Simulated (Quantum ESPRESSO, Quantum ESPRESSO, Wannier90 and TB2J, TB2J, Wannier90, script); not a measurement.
# CrBr2: do exchange couplings predict the energies of magnetic orders?

How well do couplings taken about one state of CrBr2 predict the energy of another order?

Calculated with Quantum ESPRESSO, Wannier90 and TB2J; PBE, plane waves, collinear spins.

## (1) The starting structure

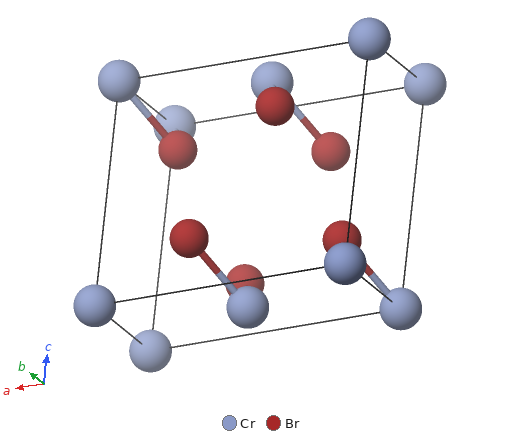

The starting structure, seen from a free direction (chromium light blue, bromine red). This picture shows the conventional cell, with its axes. Bonds to atoms that aren't drawn are left out. Some periodic images of atoms are drawn too.

As a file:

```cif
data_structure
_symmetry_space_group_name_H-M 'P 1'
_symmetry_Int_Tables_number 1
_cell_length_a 4.1684
_cell_length_b 4.1684
_cell_length_c 6.5067
_cell_angle_alpha 95.760
_cell_angle_beta 95.760
_cell_angle_gamma 52.115
_cell_volume 88.67
loop_
_atom_site_label
_atom_site_type_symbol
_atom_site_fract_x
_atom_site_fract_y
_atom_site_fract_z
_atom_site_occupancy
Cr1 Cr 0.00000 0.00000 0.00000 1
Br2 Br 0.64577 0.64577 0.23323 1
Br3 Br 0.35423 0.35423 0.76677 1
```

The cell is taken from the Materials Project. The cell comes from a database of computed structures and need not be a phase that has been made.

## (2) Collinear state

Isotropic couplings come from the two spin channels of a collinear state, so this run has no spin–orbit coupling. It also sets the energy scale for the windows.

Starting order: parallel moments.

scf.in

```
&control
  calculation = 'scf', prefix = 'w', outdir = './tmp', pseudo_dir = './pseudo'
/
&system
  ibrav = 0, nat = 3, ntyp = 2
  ecutwfc = 80
  occupations = 'smearing', smearing = 'fd', degauss = 0.003675
  nbnd = 21
  nspin = 2
  starting_magnetization(1) = 0.321
/
&electrons
  conv_thr = 1e-09, mixing_beta = 0.4, mixing_mode = 'plain', electron_maxstep = 100
/
CELL_PARAMETERS angstrom
 3.74466900 -1.83105500 0.00000000
 3.74466900 1.83105500 0.00000000
 -0.72684700 0.00000000 6.46594600
ATOMIC_SPECIES
 Cr 1.0 Cr.upf
 Br 1.0 Br.upf
ATOMIC_POSITIONS crystal
 Cr 0.00000000 0.00000000 0.00000000
 Br 0.64577400 0.64577400 0.23322800
 Br 0.35422600 0.35422600 0.76677200
K_POINTS automatic
 6 6 4 0 0 0
```

Run with:

```bash
OMP_NUM_THREADS=1 mpirun -n 4 pw.x -nk 4 -in scf.in > scf.out
```

Numbers of over 12 decimals in the logs are rounded to 6 here.

Log:

```text
[excerpt: banner, timings and solver notes left out]
Program PWSCF v.7.5 starts
     bravais-lattice index     =            0
     lattice parameter (alat)  =       7.8771  a.u.
     unit-cell volume          =     598.3751 (a.u.)^3
     number of atoms/cell      =            3
     number of atomic types    =            2
     number of electrons       =        28.00
     number of Kohn-Sham states=           21
     kinetic-energy cutoff     =      80.0000  Ry
     charge density cutoff     =     320.0000  Ry
     scf convergence threshold =      1.0E-09
     mixing beta               =       0.4000
     number of iterations used =            8  plain     mixing
     Exchange-correlation= PBE
                           (   1   4   3   4   0   0   0)
     celldm(1)=   7.877078  celldm(2)=   0.000000  celldm(3)=   0.000000
     celldm(4)=   0.000000  celldm(5)=   0.000000  celldm(6)=   0.000000
     crystal axes: (cart. coord. in units of alat)
               a(1) = (   0.898353  -0.439274   0.000000 )
               a(2) = (   0.898353   0.439274   0.000000 )
               a(3) = (  -0.174372   0.000000   1.551193 )
     reciprocal axes: (cart. coord. in units 2 pi/alat)
               b(1) = (  0.556574 -1.138243  0.062565 )
               b(2) = (  0.556574  1.138243  0.062565 )
               b(3) = ( -0.000000  0.000000  0.644665 )
     PseudoPot. # 1 for Cr read from file:
     ./pseudo/Cr.upf
     Pseudo is Norm-conserving + core correction, Zval = 14.0
     Generated using ONCVPSP code by D. R. Hamann
     PseudoPot. # 2 for Br read from file:
     ./pseudo/Br.upf
     Pseudo is Norm-conserving + core correction, Zval =  7.0
     Generated using ONCVPSP code by D. R. Hamann
     atomic species   valence    mass     pseudopotential
     Cr               14.00     1.00000     Cr( 1.00)
     Br                7.00     1.00000     Br( 1.00)
     Starting magnetic structure
     atomic species   magnetization
     Cr              0.321
     Br              0.000
      4 Sym. Ops., with inversion, found
   Cartesian axes
     site n.     atom                  positions (alat units)
         1        Cr     tau(   1) = (   0.0000000   0.0000000   0.0000000  )
         2        Br     tau(   2) = (   1.1195980   0.0000000   0.3617816  )
         3        Br     tau(   3) = (   0.5027366  -0.0000000   1.1894113  )
[... cut ...]
          k =-0.0000-0.7588 0.1612 (  7231 PWs)   bands (ev):
   -64.0285 -35.7726 -35.7542 -34.7148 -10.5955 -10.4937  -0.0801   0.2203
     0.4310   0.9754   1.5094   1.7816   7.3032   7.3702   7.4762   7.5649
     8.0253  10.5555  10.9245  11.7818  11.9388
          k =-0.0000-0.7588-0.3223 (  7214 PWs)   bands (ev):
   -64.0285 -35.7726 -35.7542 -34.7148 -10.6026 -10.4857  -0.0246   0.1787
     0.3089   0.8757   1.6129   1.9347   7.3372   7.3996   7.4814   7.6129
     8.0564  10.6300  10.8069  11.6683  11.7730
          k =-0.5566 0.0000-0.0626 (  7232 PWs)   bands (ev):
   -64.0290 -35.7616 -35.7564 -34.7161 -10.7702 -10.6362  -0.2148   0.3901
     1.3062   1.3334   1.4557   1.8523   6.3847   7.5109   7.7932   7.8499
     8.1922  10.3326  10.6523  11.7440  12.1466
          k =-0.5566 0.0000 0.0986 (  7231 PWs)   bands (ev):
   -64.0290 -35.7616 -35.7565 -34.7161 -10.7967 -10.6067  -0.3966   0.2338
     1.4130   1.4323   1.7323   1.9073   6.3766   7.4613   7.7844   7.8527
     8.1896   9.6092  10.3009  11.6140  12.7076
          k =-0.5566 0.0000-0.3849 (  7260 PWs)   bands (ev):
   -64.0290 -35.7616 -35.7565 -34.7161 -10.8167 -10.5837  -0.5405   0.1158
     1.3782   1.6113   1.9547   2.0137   6.3620   7.4105   7.7776   7.8555
     8.1735   9.3839   9.6383  11.4737  13.3042
     the Fermi energy is     4.9620 ev
!    total energy              =    -241.09496944 Ry
     estimated scf accuracy    <          1.9E-11 Ry
     smearing contrib. (-TS)   =      -0.00001184 Ry
     internal energy E=F+TS    =    -241.09495760 Ry
     The total energy is F=E-TS. E is the sum of the following terms:
     one-electron contribution =    -172.13197397 Ry
     hartree contribution      =      93.26002414 Ry
     xc contribution           =     -47.31990797 Ry
     ewald contribution        =    -114.90309980 Ry
     total magnetization       =     4.00 Bohr mag/cell
     absolute magnetization    =     4.22 Bohr mag/cell
     convergence has been achieved in  12 iterations
     XML data file, charge density, pseudopotentials, collected wavefunctions
     Called by init_run:
     Called by electrons:
     Called by c_bands:
     Called by *egterg:
     Called by h_psi:
                                        0.00s GPU  (    1191 calls)
     General routines
     Parallel routines
=------------------------------------------------------------------------------=
   JOB DONE.
=------------------------------------------------------------------------------=
=------------------------------------------------------------------------------=
   JOB DONE.
=------------------------------------------------------------------------------=
```

Wall time 77 s (4 MPI ranks of Arm Neoverse V1, shared host); 5.2 min of CPU time.

Numbers from this step:

```yaml
fermi_energy: 4.962 eV
magnetization: 4 μB
absolute_magnetization: 4.22 μB
```

Spin moment in the sphere by atom:

```
atom  spin moment in the sphere (μB)
 Cr1                            3.53
 Br2                           -0.02
 Br3                           -0.02
```

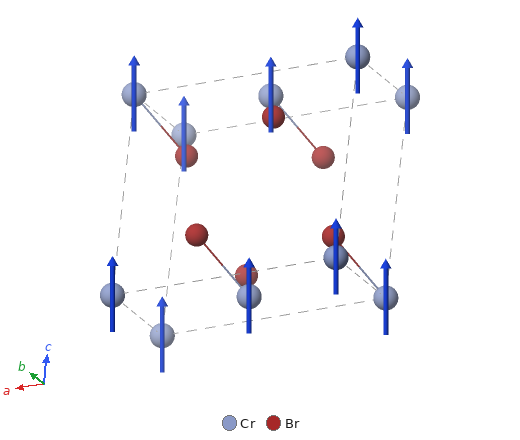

Spin moment in the sphere as arrows, the longest 3.53 μB. Up and down stand for the sign. Arrows give size and sign along the axis of quantisation, drawn up and down the page. Bonds to atoms that aren't drawn are left out. Some periodic images of atoms are drawn too.

The run ends ferromagnetic, in the typed pattern.

## (3) Non-self-consistent run

This interface needs every point of a uniform mesh, without symmetry, and many empty states for the outer window.

nscf.in

```
&control
  calculation = 'nscf', prefix = 'w', outdir = './tmp', pseudo_dir = './pseudo', verbosity = 'low'
/
&system
  ibrav = 0, nat = 3, ntyp = 2
  ecutwfc = 80
  occupations = 'smearing', smearing = 'fd', degauss = 0.003675
  nbnd = 27
  nspin = 2
  starting_magnetization(1) = 0.321
  nosym = .true., noinv = .true.
/
&electrons
  conv_thr = 1e-09, mixing_beta = 0.4, mixing_mode = 'plain', electron_maxstep = 100, diago_full_acc = .true.
/
CELL_PARAMETERS angstrom
 3.74466900 -1.83105500 0.00000000
 3.74466900 1.83105500 0.00000000
 -0.72684700 0.00000000 6.46594600
ATOMIC_SPECIES
 Cr 1.0 Cr.upf
 Br 1.0 Br.upf
ATOMIC_POSITIONS crystal
 Cr 0.00000000 0.00000000 0.00000000
 Br 0.64577400 0.64577400 0.23322800
 Br 0.35422600 0.35422600 0.76677200
K_POINTS crystal
48
 0.0000000000 0.0000000000 0.0000000000 0.02083333
 0.0000000000 0.0000000000 0.3333333333 0.02083333
 0.0000000000 0.0000000000 0.6666666667 0.02083333
 ... (the rest of the uniform mesh)
```

Run with:

```bash
OMP_NUM_THREADS=1 mpirun -n 4 pw.x -nk 4 -in nscf.in > nscf.out
```

Log:

```text
[excerpt: banner, timings and solver notes left out]
[banner, memory and clock lines left out]
     bravais-lattice index     =            0
     lattice parameter (alat)  =       7.8771  a.u.
     unit-cell volume          =     598.3751 (a.u.)^3
     number of atoms/cell      =            3
     number of atomic types    =            2
     number of electrons       =        28.00
     number of Kohn-Sham states=           27
     kinetic-energy cutoff     =      80.0000  Ry
     charge density cutoff     =     320.0000  Ry
[...]
15.8573  16.1732  17.9571
          k = 0.8349 0.0000 0.5236 (  7237 PWs)   bands (ev):
   -64.0290 -35.7613 -35.7561 -34.7149 -10.9220 -10.6484   0.0596   0.5710
     1.4328   1.4729   1.9813   2.0575   6.4843   7.5337   7.5430   7.5528
     7.7988  10.0243  10.5424  11.1922  12.4122  13.4512  13.5536  14.2914
    15.6962  16.2175  17.1248
     the Fermi energy is     4.9293 ev
     (compare with:     4.9620 eV, computed in scf)
     XML data file, pseudopotentials, collected wavefunctions
                                        0.00s GPU  (    1262 calls)
                                        0.00s GPU  (    1262 calls)
```

Wall time 71 s (4 MPI ranks); 4.7 min of CPU time.

## (4) The interface to Wannier90, spin up

Overlaps and projections are written for Wannier90; the same call with spin_component = 'down' serves the other channel.

pw2wan.in

```
&inputpp
  outdir = './tmp', prefix = 'w', seedname = 'w_up'
  write_mmn = .true., write_amn = .true., spin_component = 'up'
/
```

Run with:

```bash
OMP_NUM_THREADS=1 mpirun -n 4 pw2wannier90.x -in pw2wan.in > pw2wannier90_up.out
```

Log:

```text
[excerpt: banner, timings and solver notes left out]
[banner, memory and clock lines left out]
     Reading nscf_save data
     ./tmp/w.save/
     IMPORTANT: XC functional enforced from input :
     Exchange-correlation= PBE
                           (   1   4   3   4   0   0   0)
     Any further DFT definition will be discarded
     Please, verify this is what you really want
     Reading collected, re-writing distributed wavefunctions
      Spin CASE ( up )
  Wannier mode is: standalone
  -----------------
  *** Reading nnkp
  -----------------
[...]
[... cut ...]
    0.502744    0.000000    1.189408  1  2  1    1.000000
    0.502744    0.000000    1.189408  1  3  1    1.000000
  Reading data about k-point neighbours
  All neighbours are found
  Opening pp-files
  *** Compute  A projections
  Number of local k points =       96
  AMN calculated
  ---------------
  *** Compute  M
  ---------------
  Number of local k points =       96
  MMN calculated
  *** Orbital terms are not computed
  *** SHC terms are not computed
  ----------------
  *** Write bands
  ----------------
  *** Plot info is not printed
  *** Parity info is not printed
  ------------
  *** Stop pp
  ------------
     Internal routines:
     Internal routines:
```

Wall time 18 s (4 MPI ranks).

## (5) Wannier90, spin up

The subspace is chosen for smoothness across the zone with the frozen states kept; with no localisation steps the functions are the projections of the trial orbitals on that subspace.

w_up.win

```
num_wann = 14
num_bands = 23
exclude_bands = 1-4
dis_win_max = 15.73
dis_froz_max = 7.96
dis_num_iter = 100
dis_conv_tol = 1e-7
dis_mix_ratio = 0.8
num_iter = 0
conv_tol = 1e-6
conv_window = 4
num_print_cycles = 50
guiding_centres = true
write_hr = true
write_xyz = true
begin projections
f=0.000000,0.000000,0.000000:s;d
f=0.645774,0.645774,0.233228:s;p
f=0.354226,0.354226,0.766772:s;p
end projections
begin unit_cell_cart
ang
 3.74466900 -1.83105500 0.00000000
 3.74466900 1.83105500 0.00000000
 -0.72684700 0.00000000 6.46594600
end unit_cell_cart
begin atoms_frac
Cr 0.00000000 0.00000000 0.00000000
Br 0.64577400 0.64577400 0.23322800
Br 0.35422600 0.35422600 0.76677200
end atoms_frac
mp_grid = 4 4 3
begin kpoints
 0.0000000000 0.0000000000 0.0000000000
 0.0000000000 0.0000000000 0.3333333333
 0.0000000000 0.0000000000 0.6666666667
 ... (the rest of the uniform mesh)
end kpoints
```

Run with:

```bash
OMP_NUM_THREADS=1 mpirun -n 4 wannier90.x w_up > wannier90_up.out
```

Log:

```text
[excerpt: banners, tables of k-points and intermediate centres left out]
                                    SYSTEM
                                    ------
                              Lattice Vectors (Ang)
                    a_1     3.744669  -1.831055   0.000000
                    a_2     3.744669   1.831055   0.000000
                    a_3    -0.726847   0.000000   6.465946
                   Unit Cell Volume:      88.67004  (Ang^3)
                        Reciprocal-Space Vectors (Ang^-1)
                    b_1     0.838951  -1.715728   0.094308
[...]
 All done: wannier90 exiting
```

Read from the output:

- gauge-invariant spread: 13.88 Å²
- diagonal spread: 0.005966 Å²
- off-diagonal spread: 4.247 Å²
- total spread: 18.13 Å²

Interpolated by postw90 (geninterp) along a path through the zone, the model misses the run's bands near the Fermi energy by 5.9 meV r.m.s. (26 meV at most).

## (6) Wannier90, spin down

w_dn.win is the same file as w_up.win; the overlaps are those of the other spin channel.

Run with:

```bash
OMP_NUM_THREADS=1 mpirun -n 4 wannier90.x w_dn > wannier90_dn.out
```

Log:

```text
[excerpt: banners, tables of k-points and intermediate centres left out]
                                    SYSTEM
                                    ------
                              Lattice Vectors (Ang)
                    a_1     3.744669  -1.831055   0.000000
                    a_2     3.744669   1.831055   0.000000
                    a_3    -0.726847   0.000000   6.465946
                   Unit Cell Volume:      88.67004  (Ang^3)
                        Reciprocal-Space Vectors (Ang^-1)
                    b_1     0.838951  -1.715728   0.094308
[...]
 All done: wannier90 exiting
```

This step gave:

- gauge-invariant spread: 15.74 Å²
- diagonal spread: 0.005530 Å²
- off-diagonal spread: 4.457 Å²
- total spread: 20.21 Å²

Interpolated by postw90 (geninterp) along a path through the zone, the model misses the run's bands near the Fermi energy by 1.3 meV r.m.s. (2.4 meV at most).

## (7) Couplings by TB2J, mesh 7×7×5

TB2J builds Green's functions from the two spin models and rotates the on-site exchange splitting of each magnetic atom.

Run with:

```bash
OMP_NUM_THREADS=1 wann2J.py --posfile POSCAR --efermi 4.9620 --kmesh 7 7 5 --elements Cr --prefix_up w_up --prefix_down w_dn --emin -17.3 --nz 60 --rcut 8 --np 1 --output_path TB2J_results > tb2j.out
```

Log:

```text
TB2J version 0.9.22
Copyright (C) 2018-2026  TB2J group.
This software is distributed with the 2-Clause BSD License, without any warranty. For more details, see the LICENSE file delivered with this software.
Reading atomic structure from file ./POSCAR.
Reading Wannier90 hamiltonian: spin up.
Reading Wannier90 hamiltonian: spin down.
Starting to calculate exchange.
Using CPU for calculation.
starting to prepare eigenvalues and eigenvectors for 245 k-points...
Finished preparing eigenvalues and eigenvectors.
starting to prepare eigenvalues and eigenvectors for 245 k-points...
Finished preparing eigenvalues and eigenvectors.
A gap is found at -16.612857, set emin to it.
Green's function Calculation started.
All calculation finished. The results are in TB2J_results directory.
```

The first shells (meV; mean, least and largest); the sums below use all pairs:

```
 pair  distance (Å)  pairs    mean   least  largest
Cr-Cr         3.662      2   -3.97   -3.97    -3.97
Cr-Cr         4.168      4   -2.06   -2.06    -2.06
Cr-Cr         6.507      2  0.0032  0.0032   0.0032
Cr-Cr         6.648      4  0.0105  0.0105   0.0105
Cr-Cr         7.324      2  -0.465  -0.465   -0.465
Cr-Cr         7.367      4  0.0719  0.0719   0.0719
```

[end of part 1 of 2]

[Logs and program files are shortened in this print: banners, set-up blocks, solver, clock and traceback lines can be left out without a mark of their own.]

[Logs are printed without paths, hosts, clocks, repeated set-up lines and the standing remarks that a program may print on its own settings, such as how far it seeks lower states.]

[Hosts, paths, dates, database ids (printed as entryN), source tags and the programs' standing remarks are cut or masked in the printed files.]

[Where a cell is said to come from a database of computed structures, the database is the Materials Project.]

[Lattice constants of own cells that a recipe calls measured were typed without a cited source.]
